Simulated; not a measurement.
# Single-point calculation of SrBi$_{2}$O$_{6}$ (charge −1)

- system: SrBi$_{2}$O$_{6}$ (P-31m, 9 atoms in the cell, total charge −1)
- method: DFT PBEsol, scalar-relativistic, plane waves, PAW, no spin polarisation

The structure derives from an entry of the Crystallography Open Database. Figures and captions count atoms from 1; the log counts them from 0 in places.

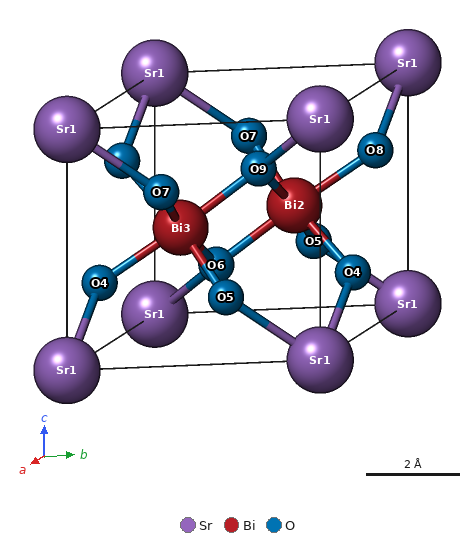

Figure 1. The structure as given in the input (ball-and-stick view of the cell of the calculation, seen slightly off an axis; atoms are numbered from 1 in the order of the input).

Input:
```yaml
crystal:
  lattice:
    - [5.5406, 0.0, 0.0]
    - [-2.7703, 4.7983003522, 0.0]
    - [0.0, 0.0, 5.34]
  atoms:
    - { symbol: Sr, position: [0.0, 0.0, 0.0] }
    - { symbol: Bi, position: [0.3333333333, 0.6666666667, 0.5] }
    - { symbol: Bi, position: [0.6666666667, 0.3333333333, 0.5] }
    - { symbol: O, position: [0.6278, 0.0, 0.2764] }
    - { symbol: O, position: [0.0, 0.6278, 0.2764] }
    - { symbol: O, position: [0.3722, 0.3722, 0.2764] }
    - { symbol: O, position: [0.0, 0.3722, 0.7236] }
    - { symbol: O, position: [0.3722, 0.0, 0.7236] }
    - { symbol: O, position: [0.6278, 0.6278, 0.7236] }
total_charge: -1.0
basis:
  ecutwfc: 500
  fft_grid_basis: typed
kpoints:
  mp_grid: { grid: [6, 6, 6] }
hamiltonian:
  xc: pbesol
  pseudopotentials: { kind: paw }
scf:
  occupations: { method: gaussian, width: 0.05 }
output:
  forces: true
  stress: true
  eigenvalues: true
  bader: true
  write_density: true
  volumetric_format: npy
```

Hardware: 2 threads of Arm Neoverse N1, 98 GiB of memory available, shared host.

Launched with:
```bash
dft run input.yaml --threads 2 --pin off --max-ram 4096MiB --backend cpu --events-out ev --progress --plain --runs-dir out
```

Log:
```
Engine: dft, aarch64-unknown-linux-gnu
Pseudopotentials: kind: paw
Pseudopotential: Sr, paw, valence charge 10, recommended cutoff 420 eV (normal), Sr.paw
Pseudopotential: Bi, paw, valence charge 15, recommended cutoff 420 eV (normal), Bi.paw
Pseudopotential: O, paw, valence charge 6, recommended cutoff 420 eV (normal), O.paw
Functional definition: PBEsol
  exchange = pbesol_x
  correlation = pbesol_c
Crystal: 9 atoms, lattice volume = 141.966 Å³
Basis set: ecut = 500 eV, 3553 PW (Γ), exchange–correlation on 90×90×80 points (8 copies of the dense FFT grid, shifted against one another)
Bands: 48, of which v1, the nominal top of the filled ones, is band 39 counted from 1 (38 counted from 0)
Symmetry: 12 space group operations
Space group: P-31m (ITA 162), of the structure as read, at distance tolerance 5.2e-5 Å
k-points: 34 of 216
Non-local potential: Sr, projectors of the file, l = 0: 3, l = 1: 2, l = 2: 2
Non-local potential: Bi, projectors of the file, l = 0: 2, l = 1: 2, l = 2: 2, l = 3: 2
Non-local potential: O, projectors of the file, l = 0: 2, l = 1: 2, l = 2: 1
PAW form: soft (Blöchl's): semilocal exchange-correlation on the pseudo side does not see the compensation charge
PAW frozen core: Sr, regenerated for the run's functional, and the local potential with it (the file was generated under x = pbe(κ = 0.804, μ = 0.2195149727645171), c = pbe(β = 0.06672455060314922))
PAW frozen core: Bi, regenerated for the run's functional, and the local potential with it (the file was generated under x = pbe(κ = 0.804, μ = 0.2195149727645171), c = pbe(β = 0.06672455060314922))
PAW frozen core: O, regenerated for the run's functional, and the local potential with it (the file was generated under x = pbe(κ = 0.804, μ = 0.2195149727645171), c = pbe(β = 0.06672455060314922))
PAW one-centre angular grid: Sr, 110 points (default); XC on 64 Gauss nodes
PAW one-centre angular grid: Bi, 590 points (default); XC on 64 Gauss nodes
PAW one-centre angular grid: O, 110 points (default); XC on 64 Gauss nodes
Initial density: superposition of atomic densities (neutral atoms scaled as one to the charged cell's electrons: chi_scale 0, normalization atom), corrected by the library's trained network
Initial wavefunctions: pseudopotential atomic-orbital guess
Functional: x = pbesol(κ = 0.804, μ = 0.12345679012345678), c = pbesol(β = 0.046)
SCF iter   1: F=—  HF=-31330.545383 eV  |F-HF|=—  |Δ(HF+E_count)|=         —  Δρ=3.31e-2  dr2=1.17e0  ethr=1.77e-3  ⟨swp⟩=7.9  Hψ=8081  notcnv=0  defer=10
preconditioner: auto → LDOS  [insulator: Δε(μ)=0.111 eV  Ē_g=17.217 eV  σ=0.050 eV  W_gap=0.54  n_scr=28 (ndim 8)  ℏωp=27.0 eV  f_vac=0.104  D(μ)=1.93/eV (n_scr^D=8)  ε∞_Penn≈3.5  β→1.0]
SCF iter   2: F=—  HF=-31330.285837 eV  |F-HF|=—  |Δ(HF+E_count)|=   2.60e-1  Δρ=2.51e-2  dr2=5.35e-1  ethr=1.52e-3  ⟨swp⟩=3.1  Hψ=3651  notcnv=0  defer=74
SCF iter   3: F=—  HF=-31330.089327 eV  |F-HF|=—  |Δ(HF+E_count)|=   1.97e-1  Δρ=2.10e-3  dr2=5.17e-3  ethr=6.95e-4  ⟨swp⟩=2.8  Hψ=3148  notcnv=0  defer=40
automatic band count: iteration 3 solves 47 bands in place of 48: the levels show a gap, and the empty bands left out lie too high to hold charge; the band table lists the bands solved (type scf.n_extra_bands for more)
SCF iter   4: F=—  HF=-31330.088559 eV  |F-HF|=—  |Δ(HF+E_count)|=   7.68e-4  Δρ=4.87e-4  dr2=4.10e-4  ethr=6.72e-6  ⟨swp⟩=2.5  Hψ=2588  notcnv=0  defer=40
SCF iter   5: F=—  HF=-31330.088518 eV  |F-HF|=—  |Δ(HF+E_count)|=   4.06e-5  Δρ=1.33e-4  dr2=1.36e-5  ethr=5.33e-7  ⟨swp⟩=2.5  Hψ=2532  notcnv=0  defer=40
SCF iter   6: F=—  HF=-31330.088526 eV  |F-HF|=—  |Δ(HF+E_count)|=   7.51e-6  Δρ=2.40e-5  dr2=7.22e-7  ethr=1.76e-8  ⟨swp⟩=2.4  Hψ=2648  notcnv=0  defer=40
SCF iter   7: F=-31330.088526 eV  HF=-31330.088526 eV  |F-HF|=5.25e-9  |Δ(HF+E_count)|=   1.95e-7  Δρ=4.39e-6  dr2=1.51e-8  ethr=1.30e-10  ⟨swp⟩=11.4  Hψ=8380  notcnv=0
SCF 1 converged in 7 iterations: F = -31330.088526 eV  dr2 = 1.51e-8
  greatest PAW one-centre occupation: 0.995 electrons in one spin orbital (limit 2), on the Bi atom at site 2 (counted from 0), in its partial waves of l = 2
```

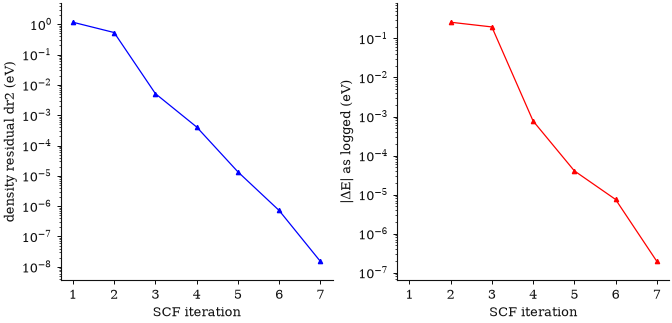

Figure 2. Convergence of the self-consistent field: density residual dr2 and size of the energy change against the SCF iteration. The residual falls at every step.

```
SCF converged after 7 iterations
Free energy (F): -31330.088526 eV
Harris-Foulkes:  -31330.088526 eV  (|F-HF|=5.25e-9)
Internal energy: -31330.086106 eV  (E = F + TS)
E sigma→0 (E₀):  -31330.087316 eV
Entropy (-TS):   -0.002419 eV (-0.269 meV/atom)
Fermi energy:    9.094044 eV
--- Per-component energies (eV) ---
  E_band       = -351.641522
  E_kinetic    = 1915.038556
  E_local      = -6519.282406  (includes V_loc(G=0)·N_el)
  E_nonlocal   = 1642.589098
  E_hartree    = 2238.317406
  E_xc         = -914.563400
  E_vxc        = -1018.333406  (∫ρ·V_xc dr)
  E_paw        = -24591.160677  (= ΣΔE_a)
  E_vpaw       = -848.291410  (= ΣTr[D̂ρ^β])
  E_aug_tail   = 0.004940  (compensation charges beyond the density's cutoff)
  E_ewald      = -5101.555202
  E_core_change = 0.525579  (= ΣΔE_core)
  E_smearing   = -0.002419  (= −TS)
  E_closure    = 0.000000  (closes the sum)
  E_deformation_potential = -15.215977  (in the stress; not in F)
  Σ components = -31330.088526   (vs F -31330.088526, Δ=0.00e0)
--- Forces (eV/Å), atoms counted from 1 ---
  atom   1  Sr     0.00000000     0.00000000    -0.00000000
  atom   2  Bi     0.00000000     0.00000000     0.00000000
  atom   3  Bi     0.00000000    -0.00000000    -0.00000000
  atom   4  O      0.51622883     0.00000000    -0.46264669
  atom   5  O     -0.25811442     0.44706728    -0.46264669
  atom   6  O     -0.25811442    -0.44706728    -0.46264669
  atom   7  O      0.25811442    -0.44706728     0.46264669
  atom   8  O     -0.51622883    -0.00000000     0.46264669
  atom   9  O      0.25811442     0.44706728     0.46264669
  max |Σ_I F_I| component: 1.67e-16 eV/Å
--- Stress (GPa, compression-positive) ---
        6.695872       0.000000      -0.000000
        0.000000       6.695872       0.000000
       -0.000000      -0.000000       1.314549
  P = ⅓ Tr σ = 4.9021 GPa (49.021 kbar)
--- Band table (eV; the first three rows and the last of 34) ---
  k-point 0: bands = ["-25.5478", "-15.2060", "-15.2060", "-14.9982", "-14.9982", "-14.6945", "-14.6152", "-14.6152", "-14.5854", "-14.5854", "-14.5069", "-11.7428", "-9.9866", "-9.4712", "-9.4712", "-8.8561", "-8.8561", "-7.3813", "-7.1798", "-7.1798", "-3.1333", "-0.5793", "2.4225", "2.5308", "2.5308", "3.5271", "3.5271", "4.8479", "5.3418", "5.3749", "5.3749", "5.7379", "5.7379", "6.0778", "6.0778", "6.1124", "6.2088", "6.2088", "7.8295", "9.8417", "12.8078", "13.6263", "13.8461", "13.8461", "14.9831", "15.1561", "15.1561"]
  k-point 1: bands = ["-25.5477", "-15.2063", "-15.2063", "-14.9984", "-14.9984", "-14.6944", "-14.6153", "-14.6153", "-14.5854", "-14.5854", "-14.5067", "-11.7486", "-9.9581", "-9.5131", "-9.5131", "-8.7674", "-8.7674", "-7.4314", "-7.2372", "-7.2372", "-3.1224", "-0.4938", "2.3684", "2.5941", "2.5941", "3.4548", "3.4548", "4.9065", "5.2038", "5.4722", "5.4722", "5.6357", "5.6357", "5.9197", "6.1410", "6.1410", "6.1983", "6.1983", "8.1389", "9.9325", "12.5910", "13.8656", "13.9004", "13.9004", "14.9986", "15.0384", "15.0384"]
  k-point 2: bands = ["-25.5476", "-15.2068", "-15.2068", "-14.9986", "-14.9986", "-14.6942", "-14.6155", "-14.6155", "-14.5854", "-14.5854", "-14.5062", "-11.7600", "-9.8989", "-9.5778", "-9.5778", "-8.5936", "-8.5936", "-7.5327", "-7.3672", "-7.3672", "-3.1003", "-0.3161", "2.2625", "2.7292", "2.7292", "3.3282", "3.3282", "4.8514", "5.0999", "5.3982", "5.3982", "5.6569", "5.7408", "5.7408", "6.1137", "6.1137", "6.2656", "6.2656", "8.6469", "10.1128", "12.2504", "13.9998", "13.9998", "14.2713", "14.8683", "14.8683", "15.0293"]
  k-point 33: bands = ["-25.5472", "-15.4097", "-15.1017", "-15.1017", "-14.7618", "-14.6879", "-14.6879", "-14.6867", "-14.5323", "-14.5323", "-14.4835", "-10.8836", "-10.8836", "-10.0263", "-9.0902", "-9.0902", "-8.2936", "-7.5357", "-7.5357", "-7.3196", "-1.5719", "-1.5719", "2.6455", "2.6455", "3.0066", "3.8463", "3.9979", "3.9979", "4.6220", "5.0933", "5.4423", "5.4423", "5.8347", "5.8347", "5.9818", "6.0416", "6.0416", "6.4247", "9.3973", "9.3973", "13.2993", "13.2993", "13.5892", "14.0520", "14.9019", "14.9019", "15.1699"]
--- Bader charges: 9 sites ---
  site symbol  charge [e]  shift [e]
     0     Sr      1.6007     0.0001
     1     Bi      2.2570     0.0039
     2     Bi      2.2570     0.0039
     3      O     -1.1858     0.0013
     4      O     -1.1858     0.0013
     5      O     -1.1858     0.0013
     6      O     -1.1858     0.0013
     7      O     -1.1858     0.0013
     8      O     -1.1858     0.0013
  estimated error of the sums over rays = 5.5e-4 e
```

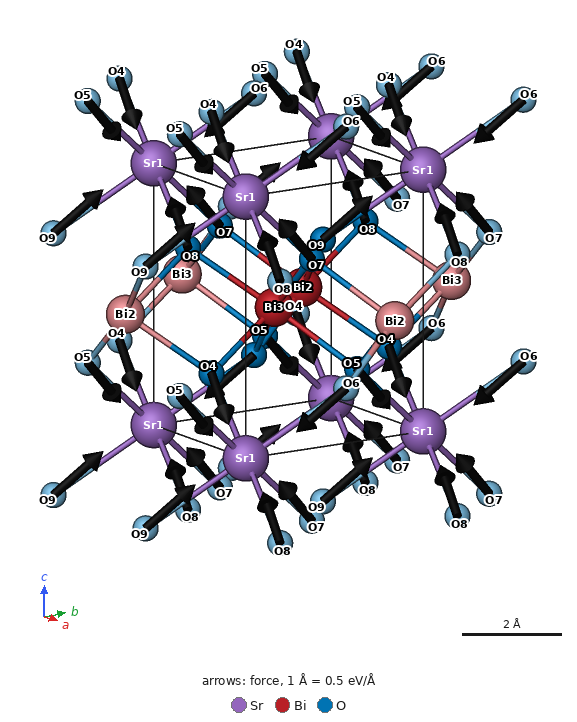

Figure 3. Forces on the atoms as black arrows (ball-and-stick view of the cell of the calculation, seen slightly off an axis; neighbours outside the cell are drawn fainter; atoms are numbered from 1 in the order of the input). The largest act on all 6 O atoms (0.69 eV/Å). The geometry is not a stationary point of this energy.

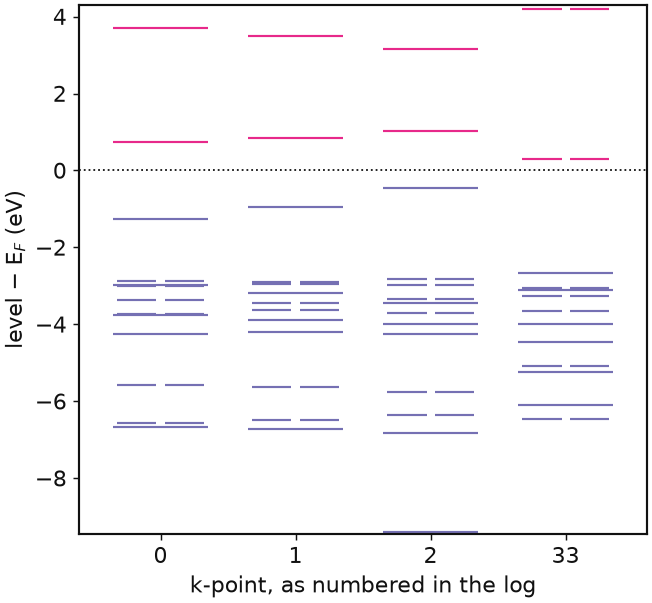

Figure 4. Kohn–Sham levels near the Fermi level (dotted) at the few k-points that the log prints; levels within 0.02 eV of each other stand side by side. The system is metallic on the full mesh.

Results in brief:

- outcome: converged
- space group (tolerance 0.01 Å): P-31m (162)
- electrons treated: 77
- free energy: −31330.0885 eV
- Fermi energy: 9.094 eV
- gap on the k-point mesh: none (metallic)
- pressure: 4.90 GPa
- largest force (length of the vector): 0.693 eV/Å
- wall time: 61 s (CPU time 2 min)
- peak memory: 0.58 GiB

Remarks:

Spin–orbit coupling is left out, which matters for Bi. The cell holds an odd number of electrons but the run has no spin polarisation, so it comes out as a metal.
